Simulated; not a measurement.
# HO+ (singlet): wave-function methods side by side at distance O1–H2 = 1.037 Å, cc-pVTZ

Aim: climb from Hartree-Fock through coupled cluster and multireference methods for HO+ (singlet) at one geometry and basis, and see what each rung misses.

The runs use an electronic-structure code, Gaussian basis; cc-pVTZ, core rule «outside noble gas», up to 1 orbitals frozen.

The runs, in order: UHF; CCSD(T) on RHF; CCSD(T) on UHF; BCCD(T) on RHF; CISD; CCSDT(Q) on RHF; CCSDT(Q) on UHF; CASSCF and MRCISD+Q, 2 electrons in 2 orbitals; CASSCF and NEVPT2, 2 electrons in 2 orbitals; CASSCF and MRCISD+Q, 6 electrons in 5 orbitals; CASSCF and NEVPT4(SD), 6 electrons in 5 orbitals; CASSCF and NEVPT2, 6 electrons in 5 orbitals.

14 further runs of the same task are left out: 1 for a mislabelled method, 3 for a known fault of the program, 8 that didn't finish, 2 set aside as unsound or not needed.

## (1) The geometry

The geometry derives from a PBE0/def2-TZVP stationary point (not a proven minimum). One bond is set to the value named and the two fragments are kept rigid.

2 atoms, charge 1, spin multiplicity 1.

Atoms are counted from 1 here; the program's logs count them from 0.

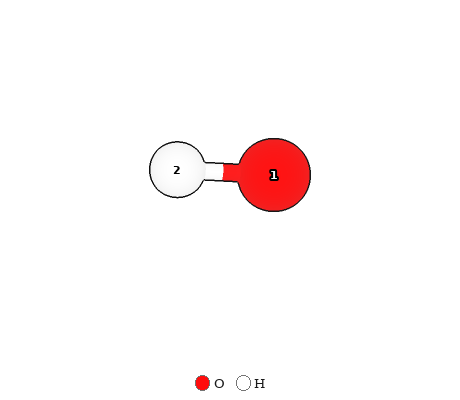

The geometry (oxygen red, hydrogen white); atoms are numbered from 1 in the order of the file.

In the tables R marks a restricted determinant and U an unrestricted one; 'pair' is the active space of 2 electrons in 2 orbitals; 'valence' is the active space of 6 electrons in 5 orbitals; energies count from the table's Hartree-Fock row.

## (2) UHF

File in.yaml:

```yaml
crystal:
  periodic: [false, false, false]
  atoms:
    - {symbol: O, position_ang: [0.000000, 0.000000, 0.000000]}
    - {symbol: H, position_ang: [0.000000, 0.000000, 1.036612]}
basis:
  gaussian: {orbitals: cc-pVTZ}
total_charge: 1
magnetization: {spin_polarized: true, initial_magnetization: 0}
hamiltonian: {xc: hf}
output: {orbitals: {seedname: orbitals}}
```

Run with:

```
$ dft run in.yaml --threads 1 --pin off --events-out ev --progress --plain --max-ram 2393MiB
```

Log:

```text
Functional definition: HF
  name "HF"
  cite "Fock, Z. Phys. 61, 126 (1930) doi:10.1007/BF01340294"
  parent pbe
  exchange = exact_x
  correlation = 0
276 factors; their error is unknown
mean field evaluation 1: about -2036.5678 eV, gradient 1.5e1 eV
mean field evaluation 2: about -2037.1346 eV, gradient 4.2e0 eV
mean field evaluation 4: about -2037.1823 eV, gradient 1.0e-1 eV
mean field evaluation 8: about -2037.1892 eV, gradient 2.4e-5 eV
mean field evaluation 16: about -2039.8098 eV, gradient 1.6e0 eV
mean field evaluation 32: about -2039.7610 eV, gradient 4.5e0 eV
mean field -2039.82778188 eV, -74.9622883392 hartree, gradient 2.7e-6 eV, S^2 1.007881; 2 other end points of the search recorded, 0 dependent functions left out
reference -2039.82778188 eV, -74.9622883392 hartree; 4, 4 occupied and 40, 40 virtual orbitals, 276 factors
Total energy: -2039.82778188 eV, -74.9622883392 hartree
```

It took 0.4 s on 1 thread of Intel Xeon at 2.50GHz, shared host.

From the report: ⟨S²⟩ of the determinant 1.008 (pure singlet: 0.00). The determinant is far from a pure spin state, so its energy mixes those of several spin states (harmless only where they are near-degenerate, as at dissociation).

The unrestricted solution breaks the spin symmetry, so the restricted determinant is unstable here.

## (3) CCSD(T) on RHF

File in.yaml:

```yaml
crystal:
  periodic: [false, false, false]
  atoms:
    - {symbol: O, position_ang: [0.000000, 0.000000, 0.000000]}
    - {symbol: H, position_ang: [0.000000, 0.000000, 1.036612]}
basis:
  gaussian: {orbitals: cc-pVTZ}
total_charge: 1
magnetization: {spin_polarized: false}
correlation: {method: ccsd_t, electrons: outside_noble_gas}
output: {forces: true}
```

Launched as before.

Log, shortened:

```text
Functional definition: HF
  name "HF"
  cite "Fock, Z. Phys. 61, 126 (1930) doi:10.1007/BF01340294"
  parent pbe
[...]
259 factors; integrals over basis functions are off by at most 9.0e-4 eV
[...]
mean field -2037.18922121 eV, -74.8653230231 hartree, gradient 1.2e-6 eV, S^2 0.000000; 2 other end points of the search recorded, 0 dependent functions left out; unrestricted orbitals would lower it
[...]
unrestricted determinant -2039.82778202 eV, -74.9622883444 hartree, S^2 1.0079
1 core orbitals not correlated: weight in the atoms' cores, before any rotation towards them, 1.000 or more for the frozen orbitals, at most 0.000 for the correlated occupied ones
reference -2037.18922121 eV, -74.8653230231 hartree; 3, 3 occupied and 40, 40 virtual orbitals, 259 factors
second order -4.53956227 eV of doubles, -0.00000000 eV of singles
cycle   1  -5.00001598 eV  change   -4.6e-1 eV  update   4.6e-2
[...]
cycle  13  -5.44614224 eV  change    2.6e-6 eV  update   5.1e-7
perturbative correction -0.28787839 eV, -0.0105793357 hartree
[...]
Total energy: -2042.92324184 eV, -75.0760443945 hartree
Atom 0 at     0.000000     0.000000     0.000000 Å, force     0.000000    -0.000000     0.302424 eV/Å
Atom 1 at     0.000000     0.000000     1.036612 Å, force    -0.000000     0.000000    -0.302424 eV/Å
Dipole moment:    -0.000000    -0.000000     0.425079 e Å
```

Wall time 1.4 s (1 thread of Intel Xeon at 2.50GHz, shared host).

From the report: correlation -5.7340 eV; T1 0.006; largest double amplitude 0.34.

## (4) CCSD(T) on UHF

Edit in.yaml of step 3 so:

```diff
@@ -8,3 +8,3 @@
 total_charge: 1
-magnetization: {spin_polarized: false}
+magnetization: {spin_polarized: true, initial_magnetization: 0}
 correlation: {method: ccsd_t, electrons: outside_noble_gas}
```

Same command.

Log, shortened:

```text
Functional definition: HF
  name "HF"
  cite "Fock, Z. Phys. 61, 126 (1930) doi:10.1007/BF01340294"
  parent pbe
[...]
259 factors; integrals over basis functions are off by at most 9.0e-4 eV
[...]
mean field -2039.82778202 eV, -74.9622883444 hartree, gradient 1.9e-6 eV, S^2 1.007881; 11 other end points of the search recorded, 0 dependent functions left out
determinant -2039.82778202 eV, -74.9622883444 hartree, with singles and doubles -2044.65589030 eV, -75.1397180510 hartree
determinant -2036.23973346 eV, -74.8304299920 hartree, with singles and doubles -2040.94655977 eV, -75.0034026683 hartree
determinant -2037.18922121 eV, -74.8653230231 hartree, with singles and doubles -2042.64830784 eV, -75.0659407563 hartree
1 core orbitals not correlated: weight in the atoms' cores, before any rotation towards them, 1.000 or more for the frozen orbitals, at most 0.000 for the correlated occupied ones
reference -2039.82778202 eV, -74.9622883444 hartree; 3, 3 occupied and 40, 40 virtual orbitals, 259 factors
second order -3.93183713 eV of doubles, -0.00000000 eV of singles
cycle   1  -4.79215662 eV  change   -5.3e-1 eV  update   1.7e-2
[...]
cycle  12  -4.81295107 eV  change   -2.8e-6 eV  update   6.3e-7
perturbative correction -0.35010416 eV, -0.0128660907 hartree
WARN: the results are in doubt because among natural orbitals full CI differs from the method by +1.831 eV
[...]
Total energy: -2044.99083726 eV, -75.1520271248 hartree
Atom 0 at     0.000000     0.000000     0.000000 Å, force    -0.000000     0.000000     0.230947 eV/Å
Atom 1 at     0.000000     0.000000     1.036612 Å, force     0.000000    -0.000000    -0.230947 eV/Å
Dipole moment:    -0.000000     0.000000     0.422640 e Å
In doubt: among natural orbitals full CI differs from the method by +1.831 eV
```

Wall time 7 s (1 thread of Intel Xeon at 2.50GHz, shared host).

From the report: ⟨S²⟩ of the determinant 1.008 (pure singlet: 0.00); correlation -5.1631 eV; T1 0.006; largest double amplitude 0.33. The determinant is far from a pure spin state, so its energy mixes those of several spin states (harmless only where they are near-degenerate, as at dissociation). The program marks this result as in doubt; its last lines say why.

## (5) BCCD(T) on RHF

File in.yaml:

```yaml
crystal:
  periodic: [false, false, false]
  atoms:
    - {symbol: O, position_ang: [0.000000, 0.000000, 0.000000]}
    - {symbol: H, position_ang: [0.000000, 0.000000, 1.036612]}
basis:
  gaussian: {orbitals: cc-pVTZ}
total_charge: 1
magnetization: {spin_polarized: false}
correlation: {method: bccd_t, electrons: outside_noble_gas}
```

Same command.

Log, shortened:

```text
Functional definition: HF
  name "HF"
  cite "Fock, Z. Phys. 61, 126 (1930) doi:10.1007/BF01340294"
  parent pbe
[...]
259 factors; integrals over basis functions are off by at most 9.0e-4 eV
[...]
mean field -2037.18922121 eV, -74.8653230231 hartree, gradient 1.2e-6 eV, S^2 0.000000; 2 other end points of the search recorded, 0 dependent functions left out; unrestricted orbitals would lower it
[...]
unrestricted determinant -2039.82778202 eV, -74.9622883444 hartree, S^2 1.0079
1 core orbitals not correlated: weight in the atoms' cores, before any rotation towards them, 1.000 or more for the frozen orbitals, at most 0.000 for the correlated occupied ones
reference -2037.18922121 eV, -74.8653230231 hartree; 3, 3 occupied and 40, 40 virtual orbitals, 259 factors
second order -4.53956227 eV of doubles, -0.00000000 eV of singles
cycle   1  -5.00419955 eV  change   -4.6e-1 eV  update   4.6e-2
[...]
cycle  13  -5.44353767 eV  change    4.4e-6 eV  update   7.0e-7
perturbative correction -0.28958498 eV, -0.0106420518 hartree
Total energy: -2042.92234386 eV, -75.0760113943 hartree
```

It took 2 s on 1 thread of Intel Xeon at 2.50GHz, shared host.

From the report: correlation -5.7331 eV; largest double amplitude 0.34.

## (6) CISD

Edit in.yaml of step 5 so:

```diff
@@ -8,3 +8,2 @@
 total_charge: 1
-magnetization: {spin_polarized: false}
-correlation: {method: bccd_t, electrons: outside_noble_gas}
+correlation: {active_space: {ras: {orbitals: [3, 0, 40], electrons: 6, max_holes: 2, max_particles: 2}, fixed_orbitals: true}}
```

Launched as before.

Log:

```text
Functional definition: HF
  name "HF"
  cite "Fock, Z. Phys. 61, 126 (1930) doi:10.1007/BF01340294"
  parent pbe
  exchange = exact_x
  correlation = 0
259 factors; integrals over basis functions are off by at most 9.0e-4 eV
mean field evaluation 1: about -2036.5734 eV, gradient 2.1e1 eV
mean field evaluation 2: about -2036.5740 eV, gradient 2.1e1 eV
mean field evaluation 4: about -2037.1878 eV, gradient 7.1e-1 eV
mean field evaluation 8: about -2037.1892 eV, gradient 2.8e-4 eV
mean field evaluation 16: about -2037.1892 eV, gradient 3.6e-5 eV
mean field -2037.18922121 eV, -74.8653230231 hartree, gradient 1.2e-6 eV, S^2 0.000000; 2 other end points of the search recorded, 0 dependent functions left out
reference -2037.18922121 eV, -74.8653230231 hartree; 4, 4 occupied and 40, 40 virtual orbitals, 259 factors
state -2042.38010094 eV, -75.0560843347 hartree
Total energy: -2042.38010094 eV, -75.0560843347 hartree
```

Run time: 1.7 s. Hardware: 1 thread of Intel Xeon at 2.50GHz, shared host.

From the report: 5,279 determinants.

## (7) CCSDT(Q) on RHF

Edit in.yaml of step 6 so:

```diff
@@ -8,2 +8,3 @@
 total_charge: 1
-correlation: {active_space: {ras: {orbitals: [3, 0, 40], electrons: 6, max_holes: 2, max_particles: 2}, fixed_orbitals: true}}
+magnetization: {spin_polarized: false}
+correlation: {method: ccsdt_q, electrons: outside_noble_gas}
```

Same command.

Log, shortened:

```text
Functional definition: HF
  name "HF"
  cite "Fock, Z. Phys. 61, 126 (1930) doi:10.1007/BF01340294"
  parent pbe
[...]
491 factors; integrals over basis functions are off by at most 2.2e-7 eV
[...]
mean field -2037.18921973 eV, -74.8653229686 hartree, gradient 1.1e-6 eV, S^2 0.000000; 2 other end points of the search recorded, 0 dependent functions left out; unrestricted orbitals would lower it
[...]
unrestricted determinant -2039.82778235 eV, -74.9622883565 hartree, S^2 1.0079
1 core orbitals not correlated: weight in the atoms' cores, before any rotation towards them, 1.000 or more for the frozen orbitals, at most 0.000 for the correlated occupied ones
reference -2037.18921973 eV, -74.8653229686 hartree; 3, 3 occupied and 40, 40 virtual orbitals, 491 factors
second order -4.53958348 eV of doubles, -0.00000000 eV of singles
cycle   1  -5.00002362 eV  change   -4.6e-1 eV  update   5.0e-2
[...]
cycle  20  -6.01826041 eV  change   -5.6e-7 eV  update   2.7e-7
perturbative correction -0.02783790 eV, -0.0010230241 hartree
WARN: these amplitudes may be one of several solutions (largest doubles amplitude 0.95, level shift 0.00 eV)
Total energy: -2043.23531804 eV, -75.0875129835 hartree
```

Run time: 9 s. Hardware: 1 thread of Intel Xeon at 2.50GHz, shared host.

From the report: correlation -6.0461 eV; T1 0.007; largest double amplitude 0.95. The report flags that the cluster equations may have other roots.

## (8) CCSDT(Q) on UHF

Edit in.yaml of step 7 so:

```diff
@@ -8,3 +8,3 @@
 total_charge: 1
-magnetization: {spin_polarized: false}
+magnetization: {spin_polarized: true, initial_magnetization: 0}
 correlation: {method: ccsdt_q, electrons: outside_noble_gas}
```

The command is unchanged.

Log, shortened:

```text
Functional definition: HF
  name "HF"
  cite "Fock, Z. Phys. 61, 126 (1930) doi:10.1007/BF01340294"
  parent pbe
[...]
491 factors; integrals over basis functions are off by at most 2.2e-7 eV
[...]
mean field -2039.82778235 eV, -74.9622883565 hartree, gradient 1.7e-6 eV, S^2 1.007881; 11 other end points of the search recorded, 0 dependent functions left out
determinant -2039.82778235 eV, -74.9622883565 hartree, with singles and doubles -2044.65590038 eV, -75.1397184214 hartree
determinant -2036.23973425 eV, -74.8304300209 hartree, with singles and doubles -2040.94657158 eV, -75.0034031023 hartree
determinant -2037.18921973 eV, -74.8653229686 hartree, with singles and doubles -2042.64832292 eV, -75.0659413104 hartree
1 core orbitals not correlated: weight in the atoms' cores, before any rotation towards them, 1.000 or more for the frozen orbitals, at most 0.000 for the correlated occupied ones
reference -2039.82778235 eV, -74.9622883565 hartree; 3, 3 occupied and 40, 40 virtual orbitals, 491 factors
second order -3.93184621 eV of doubles, -0.00000000 eV of singles
cycle   1  -4.33948600 eV  change   -4.1e-1 eV  update   4.2e-2
[...]
cycle   2  -5.59984182 eV  change    1.1e-8 eV  update   2.7e-8
perturbative correction -0.05313992 eV, -0.0019528561 hartree
WARN: in the space of 9 natural orbitals, full CI finds another state of this spin 0.513 eV below this run's state, or below the method's energy where it doesn't find this run's state
WARN: the results are in doubt because among natural orbitals full CI differs from the method by +2.781 eV
Total energy: -2045.48076409 eV, -75.1700316037 hartree
In doubt: among natural orbitals full CI differs from the method by +2.781 eV
```

It took 83 s on 1 thread of Intel Xeon at 2.50GHz, shared host; peak memory 0.28 GiB.

From the report: ⟨S²⟩ of the determinant 1.008 (pure singlet: 0.00); correlation -5.6530 eV; T1 0.008; largest double amplitude 0.90. The determinant is far from a pure spin state, so its energy mixes those of several spin states (harmless only where they are near-degenerate, as at dissociation). Mind the lines of doubt at the end of the log.

[end of part 1 of 2]
